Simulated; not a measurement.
**Moving the knobs of a GW run on As2S3 (layers cut from the bulk crystal)**

A base run on As2S3 (layers cut from the bulk crystal), then changed inputs.

Calculated with an electronic-structure code; G0W0 on PBE, plane waves, PAW; PAW set soft_1.

In doubt: GW ran without a cut-off Coulomb interaction for the vacuum (step 5), so the values of those runs are not to be relied on.

## Step 1: The structure

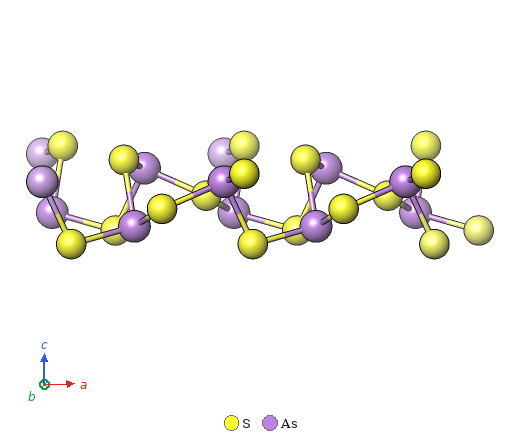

The cell as given, nearly edge on (sulfur yellow, arsenic purple). 2×1×1 cells are drawn. Some periodic images of atoms are drawn too.

The cell holds 10 atoms: 6 S and 4 As. Cell: a = 5.867 Å, b = 8.612 Å, c = 28.300 Å, α = 90.0°, β = 90.0°, γ = 90.0°. It derives from As2S3. Vacuum lies along c.

The structure was relaxed with PBE-D3(BJ). The runs that relaxed it are not among those shown. The Coulomb interaction is cut off across the vacuum.

## Step 2: The base run: 2×2×1 mesh, 455 empty bands, screening to 27 eV, PAW set soft_1 files

Now the one-shot GW correction: screening in the RPA, then the self-energy of the levels asked for. This step takes PAW set soft_1 files.

File input.yaml:

```yaml
crystal:
  lattice:
    - [5.8670949069, -0.0055456999, 0.0]
    - [0.0131531213, 8.6120453409, 0.0]
    - [0.0, 0.0, 28.3]
  atoms:
    - { symbol: S, position: [0.3059733602, 0.7711506235, 0.4548372078] }
    - { symbol: S, position: [0.0618591144, 0.270539523, 0.4552225874] }
    - { symbol: As, position: [0.9578112768, 0.8769933328, 0.4720284003] }
    - { symbol: As, position: [0.4099828335, 0.376512334, 0.4722576908] }
    - { symbol: S, position: [0.8056826654, 0.6475102127, 0.4987652584] }
    - { symbol: S, position: [0.5620317576, 0.1475689086, 0.4995567702] }
    - { symbol: As, position: [0.4656035102, 0.7323182814, 0.5275858477] }
    - { symbol: As, position: [0.9030887977, 0.2315797138, 0.5280450247] }
    - { symbol: S, position: [0.0153490703, 0.9834420927, 0.5451627922] }
    - { symbol: S, position: [0.3521391439, 0.4848432675, 0.5451068032] }
  periodic: [true, true, false]
kpoints:
  mp_grid: { grid: [2, 2, 1] }
hamiltonian:
  xc: pbe
  pseudopotentials: { kind: paw, paw: { folder: soft_1 } }
scf:
  occupations: { method: fixed }
gw:
  n_empty_bands: 455
  ecut_chi: 27.0
  qp_bands: [v3, c3]
  qp_kpoints: band_edges
  screening: { model: contour_deformation }
```

Command:

```sh
$ dft run input.yaml --threads 4 --pin off --max-ram 17510MiB --backend cpu --events-out ev --progress --plain --runs-dir out
```

Numbers of over 12 decimals in the logs are rounded to 6 here.

Log:

```text
Engine: dft, aarch64-unknown-linux-gnu
Pseudopotentials: kind: paw
Pseudopotential: S, paw, valence charge 6, recommended cutoff 420 eV (normal), soft_1/S.paw
Pseudopotential: As, paw, valence charge 15, recommended cutoff 420 eV (normal), soft_1/As.paw
Functional definition: PBE
  parameter kappa = 0.804
  parameter beta = 0.066725
  exchange = pbe_x(kappa = kappa, mu = beta*pi^2/3)
  correlation = pbe_c(beta = beta)
Crystal: 10 atoms, lattice volume = 1429.936 Å³
Basis set: ecut = 420 eV, 27981 PW (Γ)
Bands: 58, of which v1, the nominal top of the filled ones, is band 48 counted from 1 (47 counted from 0)
Symmetry: 1 space group operations
Space group: P1 (ITA 1), of the structure as read, at distance tolerance 1.1e-4 Å
k-points: 4
Non-local potential: S, projectors of the file, l = 0: 2, l = 1: 2, l = 2: 1
Non-local potential: As, projectors of the file, l = 0: 2, l = 1: 2, l = 2: 3, l = 3: 1
PAW form: soft (Blöchl's): semilocal exchange-correlation on the pseudo side does not see the compensation charge
PAW one-centre angular grid: S, 110 points (default); XC on 64 Gauss nodes
PAW one-centre angular grid: As, 590 points (default); XC on 64 Gauss nodes
Initial density: superposition of atomic densities (neutral atoms: chi_scale 0, normalization atom)
Initial wavefunctions: pseudopotential atomic-orbital guess
Functional: x = pbe(κ = 0.804, μ = 0.219515), c = pbe(β = 0.066725)
SCF iter   1: F=—  HF=-24839.689636 eV  |F-HF|=—  |Δ(HF+E_count)|=         —  Δρ=1.68e-2  dr2=5.62e0  ethr=3.10e-3  ⟨swp⟩=7.5  Hψ=1008  notcnv=0  defer=32
preconditioner: auto → Resta (q_TF=auto, 1.739 Å⁻¹)  ε∞=1.6  [insulator: Δε(μ)=2.815 eV  Ē_g=9.249 eV  n_scr=132 (ndim 8)  ℏωp=7.3 eV  f_vac=0.784  ε∞_Penn≈1.6  vacuum switching on, ρ_ref=6.2e-3 e/Å³]
SCF iter   2: F=—  HF=-24838.363726 eV  |F-HF|=—  |Δ(HF+E_count)|=    1.33e0  Δρ=7.76e-3  dr2=7.19e-1  ethr=3.10e-3  ⟨swp⟩=3.2  Hψ=420  notcnv=0  defer=31
SCF iter   3: F=—  HF=-24838.237063 eV  |F-HF|=—  |Δ(HF+E_count)|=   1.27e-1  Δρ=3.71e-3  dr2=1.34e-1  ethr=7.49e-4  ⟨swp⟩=4.2  Hψ=483  notcnv=0  defer=32
SCF iter   4: F=—  HF=-24838.229213 eV  |F-HF|=—  |Δ(HF+E_count)|=   7.85e-3  Δρ=1.54e-3  dr2=2.53e-2  ethr=1.40e-4  ⟨swp⟩=2.2  Hψ=274  notcnv=0  defer=32
SCF iter   5: F=—  HF=-24838.227869 eV  |F-HF|=—  |Δ(HF+E_count)|=   1.34e-3  Δρ=3.40e-4  dr2=3.10e-3  ethr=2.64e-5  ⟨swp⟩=2.8  Hψ=355  notcnv=0  defer=32
SCF iter   6: F=—  HF=-24838.227710 eV  |F-HF|=—  |Δ(HF+E_count)|=   1.59e-4  Δρ=1.25e-4  dr2=3.15e-4  ethr=3.23e-6  ⟨swp⟩=3.2  Hψ=383  notcnv=0  defer=32
SCF iter   7: F=—  HF=-24838.227745 eV  |F-HF|=—  |Δ(HF+E_count)|=   3.41e-5  Δρ=4.23e-5  dr2=4.49e-5  ethr=3.28e-7  ⟨swp⟩=2.2  Hψ=387  notcnv=0  defer=32
[...]
SCF 1 converged in 11 iterations: F = -24838.227739 eV  dr2 = 2.87e-8
[...]
NSCF: frozen V_eff on 4 k-points
G₀W₀ screening: q 1/4
[... further progress lines ...]
NSCF: frozen V_eff on 1 k-points
SCF converged after 11 iterations
Free energy (F): -24838.227739 eV
Harris-Foulkes:  -24838.227739 eV  (|F-HF|=9.79e-9)
Internal energy: -24838.227739 eV  (E = F + TS)
E sigma→0 (E₀):  -24838.227739 eV
Fermi energy:    -5.654427 eV
--- Per-component energies (eV) ---
  E_band       = -2286.898159
  E_kinetic    = 1009.966011
  E_local      = -108148.717865  (includes V_loc(G=0)·N_el)
  E_nonlocal   = -1360.377129
  E_hartree    = 53751.738506
  E_xc         = -807.734163
  E_vxc        = -780.796641  (∫ρ·V_xc dr)
  E_paw        = -11706.539466  (= ΣΔE_a)
  E_vpaw       = -510.447079  (= ΣTr[D̂ρ^β])
  E_aug_tail   = -0.000027  (compensation charges beyond the density's cutoff)
  E_ewald      = 42423.436395
  E_smearing   = -0.000000  (= −TS)
  E_closure    = 0.000000  (closes the sum)
  Σ components = -24838.227739   (vs F -24838.227739, Δ=0.00e0)
--- Band table (eV) ---
  k-point 0: bands = [... 44 lower, -6.6358, -6.4065, -5.9776, -5.7992, -3.1917, -3.0025, -2.7928, -2.6565, ... 6 higher]
  k-point 1: bands = [... 44 lower, -6.2278, -6.2232, -5.9358, -5.9303, -3.1369, -3.1294, -2.7950, -2.7896, ... 6 higher]
  k-point 2: bands = [... 44 lower, -6.5861, -6.4444, -6.0337, -5.6544, -3.4439, -3.0696, -2.9182, -2.6059, ... 6 higher]
  k-point 3: bands = [... 44 lower, -6.6195, -6.6189, -6.0198, -6.0158, -3.3026, -3.2972, -2.9476, -2.9447, ... 6 higher]
  ° read free of the cell's end (the report's vacuum.weakly_bound_levels)
--- G₀W₀: contour deformation, 6 samples at zero and on the imaginary axis and 1 off it, 4 q-points, 455 empty bands' worth ---
  eigenvalues of the whole cell's RPA ε∞ on this k-mesh (on a slab, of 1 + 4πα/V) = 1.1335, 1.9935, 1.9993; static W/v taken at q = 0 is 0.665409
  gw.qp_kpoints: band_edges: 4 of 4 stored k-points solved, in 1 pass; an edge of the gap read off the rows below is read off those points alone
    ik  band        ε_KS         Σx   Σc(E_QP)       V_xc       Z   E_QP_lin       E_QP  E_QP is
     0    46     -6.4065   -17.4676     2.5752   -14.4316  0.7345    -6.8737    -6.8673  root
     0    47     -5.9776   -17.6432     2.4630   -14.7721  0.7397    -6.3905    -6.3858  root
     0    48     -5.7992   -17.5113     2.1731   -14.9928  0.7469    -6.1476    -6.1446  root
     0    49     -3.1917    -8.5571    -2.8746   -12.6217  0.7732    -1.9611    -2.0017  root
     0    50     -3.0025    -9.0431    -2.9228   -13.1900  0.7669    -1.7354    -1.7784  root
     0    51     -2.7928    -8.4623    -3.0489   -12.7547  0.7645    -1.5005    -1.5493  root
     1    46     -6.2232   -17.7620     2.4012   -14.9803  0.7425    -6.6075    -6.6036  root
     1    47     -5.9358   -17.5657     2.3152   -14.8730  0.7438    -6.3171    -6.3133  root
[...]
3    48     -6.0158   -17.7694     2.5509   -14.8025  0.7371    -6.4368    -6.4318  root
     3    49     -3.3026    -9.1149    -2.8812   -13.2352  0.7721    -2.0204    -2.0635  root
     3    50     -3.2972    -9.1286    -2.8804   -13.2488  0.7720    -2.0143    -2.0573  root
     3    51     -2.9476    -8.6915    -3.0022   -12.9306  0.7665    -1.6643    -1.7107  root
```

The job ended after 3.5 min (4 threads of Arm Neoverse V1, shared host; peak memory 8 GiB).

The column dr2 measures how far the density is from self-consistency, as an energy; F and HF (Harris–Foulkes) agree once it is small.

Numbers from this step:

- bands summed: 503
- plane waves in the screening matrix: 469
- q-points in the mesh: 4
- G0W0 gap on the mesh: 3.814 eV
- k of the valence top: -0.5, 0, 0
- k of the conduction bottom: -0.5, 0, 0
- starting gap on the mesh: 2.211 eV
- Z at the valence top: 0.7437
- Z at the conduction bottom: 0.7722
- least direct G0W0 gap on the computed points: 3.814 eV

The gap on the mesh goes from 2.21 eV to 3.81 eV, a correction of +1.60 eV. Between the two edge states, bare exchange in place of the xc potential would open the gap by 6.90 eV, and correlation takes back 5.29 eV.

## Step 3: Variant: frequency model

Changes to input.yaml since step 2:

```diff
@@ -29,2 +29,2 @@
   qp_kpoints: band_edges
-  screening: { model: contour_deformation }
+  screening: { model: godby_needs }
```

Log:

```text
[...]
Crystal: 10 atoms, lattice volume = 1429.936 Å³
Basis set: ecut = 420 eV, 27981 PW (Γ)
Bands: 58, of which v1, the nominal top of the filled ones, is band 48 counted from 1 (47 counted from 0)
Symmetry: 1 space group operations
[...]
k-points: 4
[...]
SCF iter   1: F=—  HF=-24839.689636 eV  |F-HF|=—  |Δ(HF+E_count)|=         —  Δρ=1.68e-2  dr2=5.62e0  ethr=3.10e-3  ⟨swp⟩=7.5  Hψ=1008  notcnv=0  defer=32
[...]
SCF iter  11: F=-24838.227739 eV  HF=-24838.227739 eV  |F-HF|=9.79e-9  |Δ(HF+E_count)|=   2.22e-8  Δρ=1.09e-6  dr2=2.87e-8  ethr=1.04e-10  ⟨swp⟩=18.5  Hψ=1021  notcnv=0
SCF 1 converged in 11 iterations: F = -24838.227739 eV  dr2 = 2.87e-8
[...]
NSCF: frozen V_eff on 4 k-points
G₀W₀ screening: q 1/4
[... further progress lines ...]
[...]
SCF converged after 11 iterations
Free energy (F): -24838.227739 eV
[...]
0    46     -6.4065   -17.4676     2.5304   -14.4316  0.7802    -6.9149    -6.9121  root
     0    47     -5.9776   -17.6432     2.4339   -14.7721  0.7822    -6.4169    -6.4149  root
     0    48     -5.7992   -17.5113     2.1531   -14.9928  0.7863    -6.1658    -6.1645  root
     0    49     -3.1917    -8.5571    -2.8148   -12.6217  0.8075    -1.9266    -1.9419  root
     0    50     -3.0025    -9.0431    -2.8584   -13.1900  0.8008    -1.6978    -1.7140  root
     0    51     -2.7928    -8.4623    -2.9714   -12.7547  0.8016    -1.4537    -1.4719  root
     1    46     -6.2232   -17.7620     2.3759   -14.9803  0.7835    -6.6306    -6.6290  root
     1    47     -5.9358   -17.5657     2.2908   -14.8730  0.7846    -6.3394    -6.3378  root
[...]
3    48     -6.0158   -17.7694     2.5191   -14.8025  0.7809    -6.4658    -6.4636  root
     3    49     -3.3026    -9.1149    -2.8198   -13.2352  0.8052    -1.9857    -2.0020  root
     3    50     -3.2972    -9.1286    -2.8188   -13.2488  0.8052    -1.9795    -1.9958  root
     3    51     -2.9476    -8.6915    -2.9310   -12.9306  0.8023    -1.6221    -1.6396  root
[key lines of the parts left out:]
Fermi energy:    -5.654427 eV
```

The job ended after 3.8 min (4 threads; peak memory 8 GiB).

The G0W0 gap on the mesh is 3.893 eV.

Against the base:

| setting | base | variant |
| --- | --- | --- |
| frequency model | contour deformation | plasmon pole |

| quantity | variant | base |
| --- | --- | --- |
| starting gap on the mesh | 2.211 | 2.211 |
| G0W0 gap on the mesh | 3.893 | 3.814 |
| least direct G0W0 gap on the computed points | 3.893 | 3.814 |
| Z at the valence top | 0.784 | 0.744 |
| Z at the conduction bottom | 0.806 | 0.772 |

## Step 4: Variant: taller cell

The cell differs from the one that the last finished run ended in (c 28.300 → 40.300 Å).

File input.yaml:

```yaml
crystal:
  lattice:
    - [5.8670949069, -0.0055456999, 0.0]
    - [0.0131531213, 8.6120453409, 0.0]
    - [0.0, 0.0, 40.3]
  atoms:
    - { symbol: S, position: [0.3059733602, 0.7711506235, 0.4682851856] }
    - { symbol: S, position: [0.0618591144, 0.270539523, 0.468555812] }
    - { symbol: As, position: [0.9578112768, 0.8769933328, 0.4803574126] }
    - { symbol: As, position: [0.4099828335, 0.376512334, 0.480518428] }
    - { symbol: S, position: [0.8056826654, 0.6475102127, 0.4991329234] }
    - { symbol: S, position: [0.5620317576, 0.1475689086, 0.4996887493] }
    - { symbol: As, position: [0.4656035102, 0.7323182814, 0.5193716995] }
    - { symbol: As, position: [0.9030887977, 0.2315797138, 0.5196941488] }
    - { symbol: S, position: [0.0153490703, 0.9834420927, 0.5317148144] }
    - { symbol: S, position: [0.3521391439, 0.4848432675, 0.531675497] }
  periodic: [true, true, false]
kpoints:
  mp_grid: { grid: [2, 2, 1] }
hamiltonian:
  xc: pbe
  pseudopotentials: { kind: paw, paw: { folder: soft_1 } }
scf:
  occupations: { method: fixed }
gw:
  n_empty_bands: 648
  ecut_chi: 27.0
  qp_bands: [v3, c3]
  qp_kpoints: band_edges
  screening: { model: contour_deformation }
```

Log:

```text
[...]
Crystal: 10 atoms, lattice volume = 2036.269 Å³
Basis set: ecut = 420 eV, 39861 PW (Γ)
Bands: 58, of which v1, the nominal top of the filled ones, is band 48 counted from 1 (47 counted from 0)
Symmetry: 1 space group operations
[...]
k-points: 4
[...]
SCF iter   1: F=—  HF=-24839.692396 eV  |F-HF|=—  |Δ(HF+E_count)|=         —  Δρ=1.41e-2  dr2=5.68e0  ethr=3.10e-3  ⟨swp⟩=7.2  Hψ=1014  notcnv=0  defer=31
[...]
SCF iter  11: F=-24838.227838 eV  HF=-24838.227838 eV  |F-HF|=1.48e-8  |Δ(HF+E_count)|=   3.22e-8  Δρ=9.97e-7  dr2=4.12e-8  ethr=1.04e-10  ⟨swp⟩=2.0  Hψ=663  notcnv=0
SCF 1 converged in 11 iterations: F = -24838.227838 eV  dr2 = 4.12e-8
[...]
G₀W₀ screening: q 1/4
[... further progress lines ...]
[...]
SCF converged after 11 iterations
Free energy (F): -24838.227838 eV
[...]
Internal energy: -24838.227838 eV  (E = F + TS)
[...]
0    46     -6.4065   -17.4676     2.5738   -14.4316  0.7345    -6.8752    -6.8687  root
     0    47     -5.9776   -17.6433     2.4613   -14.7721  0.7396    -6.3922    -6.3875  root
     0    48     -5.7992   -17.5113     2.1713   -14.9928  0.7469    -6.1494    -6.1463  root
     0    49     -3.1917    -8.5571    -2.8775   -12.6217  0.7732    -1.9642    -2.0046  root
     0    50     -3.0025    -9.0431    -2.9273   -13.1900  0.7669    -1.7403    -1.7830  root
     0    51     -2.7928    -8.4623    -3.0527   -12.7547  0.7645    -1.5046    -1.5531  root
     1    46     -6.2232   -17.7620     2.3992   -14.9803  0.7424    -6.6095    -6.6056  root
     1    47     -5.9358   -17.5657     2.3133   -14.8730  0.7438    -6.3191    -6.3153  root
[...]
3    48     -6.0158   -17.7694     2.5493   -14.8025  0.7370    -6.4385    -6.4334  root
     3    49     -3.3026    -9.1149    -2.8844   -13.2352  0.7720    -2.0239    -2.0667  root
     3    50     -3.2972    -9.1286    -2.8836   -13.2488  0.7720    -2.0178    -2.0606  root
     3    51     -2.9476    -8.6915    -3.0056   -12.9306  0.7664    -1.6680    -1.7141  root
[key lines of the parts left out:]
Fermi energy:    -5.654425 eV
```

It took 10 min on 4 threads; peak memory 12 GiB; 38 min of CPU time.

The G0W0 gap on the mesh is 3.814 eV.

Against the base:

| setting | base | variant |
| --- | --- | --- |
| empty bands | 455 | 648 |
| cell height (Å) | 28.3 | 40.3 |

| quantity | variant | base |
| --- | --- | --- |
| starting gap on the mesh | 2.211 | 2.211 |
| G0W0 gap on the mesh | 3.814 | 3.814 |
| least direct G0W0 gap on the computed points | 3.814 | 3.814 |
| Z at the valence top | 0.744 | 0.744 |
| Z at the conduction bottom | 0.772 | 0.772 |

## Step 5: Variant: repeated sheets, Coulomb interaction not cut

The cell differs from the one that the last finished run ended in (c 40.300 → 18.600 Å).

File input.yaml:

```yaml
crystal:
  lattice:
    - [5.8670949069, -0.0055456999, 0.0]
    - [0.0131531213, 8.6120453409, 0.0]
    - [0.0, 0.0, 18.6]
  atoms:
    - { symbol: S, position: [0.3059733602, 0.7711506235, 0.4312845688] }
    - { symbol: S, position: [0.0618591144, 0.270539523, 0.431870926] }
    - { symbol: As, position: [0.9578112768, 0.8769933328, 0.4574410606] }
    - { symbol: As, position: [0.4099828335, 0.376512334, 0.4577899274] }
    - { symbol: S, position: [0.8056826654, 0.6475102127, 0.4981213341] }
    - { symbol: S, position: [0.5620317576, 0.1475689086, 0.4993256234] }
    - { symbol: As, position: [0.4656035102, 0.7323182814, 0.5419720156] }
    - { symbol: As, position: [0.9030887977, 0.2315797138, 0.5426706558] }
    - { symbol: S, position: [0.0153490703, 0.9834420927, 0.5687154312] }
    - { symbol: S, position: [0.3521391439, 0.4848432675, 0.5686302436] }
  periodic: [true, true, true]
kpoints:
  mp_grid: { grid: [2, 2, 1] }
hamiltonian:
  xc: pbe
  pseudopotentials: { kind: paw, paw: { folder: soft_1 } }
scf:
  occupations: { method: fixed }
gw:
  n_empty_bands: 299
  ecut_chi: 27.0
  qp_bands: [v3, c3]
  qp_kpoints: band_edges
  screening: { model: contour_deformation }
```

Log:

```text
[...]
Crystal: 10 atoms, lattice volume = 939.816 Å³
Basis set: ecut = 420 eV, 18425 PW (Γ)
Bands: 58, of which v1, the nominal top of the filled ones, is band 48 counted from 1 (47 counted from 0)
Symmetry: 1 space group operations
[...]
k-points: 4
[...]
SCF iter   1: F=—  HF=-24839.696104 eV  |F-HF|=—  |Δ(HF+E_count)|=         —  Δρ=2.08e-2  dr2=5.73e0  ethr=3.10e-3  ⟨swp⟩=5.2  Hψ=893  notcnv=0  defer=27
[...]
SCF iter  10: F=-24838.227687 eV  HF=-24838.227687 eV  |F-HF|=1.80e-8  |Δ(HF+E_count)|=   8.25e-8  Δρ=1.49e-6  dr2=4.01e-8  ethr=1.04e-10  ⟨swp⟩=13.5  Hψ=878  notcnv=0
SCF 1 converged in 10 iterations: F = -24838.227687 eV  dr2 = 4.01e-8
[...]
G₀W₀ screening: q 1/4
[... further progress lines ...]
[...]
SCF converged after 10 iterations
Free energy (F): -24838.227687 eV
[...]
Internal energy: -24838.227687 eV  (E = F + TS)
[...]
0    46     -3.6715   -17.5028     2.6682   -14.4317  0.7312    -4.0792    -4.0744  root
     0    47     -3.2426   -17.6736     2.5550   -14.7721  0.7364    -3.5924    -3.5891  root
     0    48     -3.0641   -17.5499     2.2699   -14.9928  0.7436    -3.3535    -3.3514  root
     0    49     -0.4566    -8.5204    -2.9244   -12.6227  0.7699     0.7609     0.7213  root
     0    50     -0.2675    -9.0232    -2.9643   -13.1897  0.7638     0.9758     0.9346  root
     0    51     -0.0577    -8.4362    -3.0913   -12.7549  0.7614     1.2169     1.1696  root
     1    46     -3.4883   -17.7925     2.4932   -14.9804  0.7392    -3.8098    -3.8071  root
     1    47     -3.2008   -17.5964     2.4084   -14.8731  0.7405    -3.5184    -3.5157  root
[...]
3    48     -3.2808   -17.8021     2.6439   -14.8025  0.7338    -3.6401    -3.6365  root
     3    49     -0.5675    -9.0851    -2.9277   -13.2354  0.7688     0.6968     0.6552  root
     3    50     -0.5621    -9.0991    -2.9265   -13.2489  0.7688     0.7028     0.6611  root
     3    51     -0.2126    -8.6569    -3.0491   -12.9306  0.7632     1.0574     1.0121  root
[key lines of the parts left out:]
Fermi energy:    -2.919434 eV
```

Wall time 77 s (4 threads); peak memory 3.8 GiB; 5.1 min of CPU time.

Against the base:

| setting | base | variant |
| --- | --- | --- |
| empty bands | 455 | 299 |
| cell height (Å) | 28.3 | 18.6 |
| Coulomb cut-off | across the vacuum | none |

| quantity | variant | base |
| --- | --- | --- |
| starting gap on the mesh | 2.211 | 2.211 |
| G0W0 gap on the mesh | 3.750 | 3.814 |
| least direct G0W0 gap on the computed points | 3.750 | 3.814 |
| Z at the valence top | 0.740 | 0.744 |
| Z at the conduction bottom | 0.769 | 0.772 |

## Step 6: Summary of results

```yaml
base: 3.81 eV, 3.5 min
frequency_model: 3.89 eV, 3.8 min
taller_cell: 3.81 eV, 10 min
repeated_sheets_coulomb_interaction_not_cut: 3.75 eV, 77 s
```

In words: Frequency model: the gap moves by +0.08 eV. Taller cell: the gap moves by −0.0002 eV and the time by a factor of 2.8. The variant differs from the base in empty bands and cell height together, so the change can't be laid to one of them. Repeated sheets, Coulomb interaction not cut: the gap moves by −0.06 eV and the time by a factor of 0.36; such settings are too crude to quote. The variant differs from the base in empty bands, cell height and Coulomb cut-off together, so the change can't be laid to one of them. All runs here use a coarse mesh and modest cutoffs; they test settings and are not final values. Mesh or cutoff lie under what a gap needs, so these runs test behaviour and cost; their gaps are not to be quoted. The mesh in the plane is coarse for a sheet; gap and any exciton binding can still move on denser ones. The many-body steps are scalar-relativistic: spin-orbit coupling is not in them.

[Paths, hosts, dates, memory and timing lines, banners, echoed tables and standing remarks are left out of the program output.]

[Logs are printed without paths, hosts, clocks, repeated set-up lines and the standing remarks that a program may print on its own settings, such as how far it seeks lower states.]

[Runs of the session that timed out or met a known fault of the program may be left out.]

[Cells called generated may have been cut or substituted from an entry of the Crystallography Open Database or the Materials Project.]

[Hosts, paths, dates, database ids (printed as entryN), source tags and the programs' standing remarks are cut or masked in the printed files.]
